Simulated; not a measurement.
# Atoms in NbAgO₃

NbAgO₃ in the cubic space group Pm3̄m, with a = 3.950 Å. The picture shows the structure after relaxing cell and atoms with PBEsol.

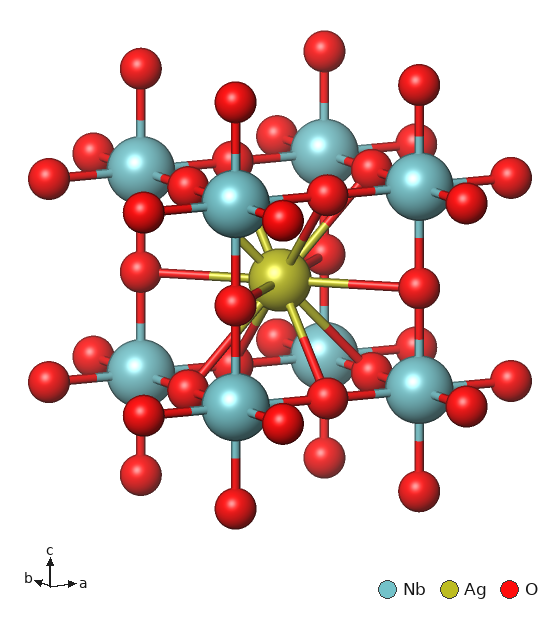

Atoms beyond the cell are drawn where they complete the neighbours of those inside.

## Read from the plot

1. How many O atoms surround each Nb, and how are they arranged?
2. By how many O atoms is Ag surrounded, and in which shape?

## Answers

1. Six O, at the corners of a regular octahedron, 1.98 Å away.
2. Twelve O, at the corners of a regular cuboctahedron, 2.79 Å away.

The run says nothing on whether this crystal structure is the stable one.

Measured cost: 4.2 s on 4 threads of Arm Neoverse V2, shared host (cell relaxation, PBEsol, NbAgO3, 5 atoms, k-mesh 8×8×8, cutoff 420 eV).
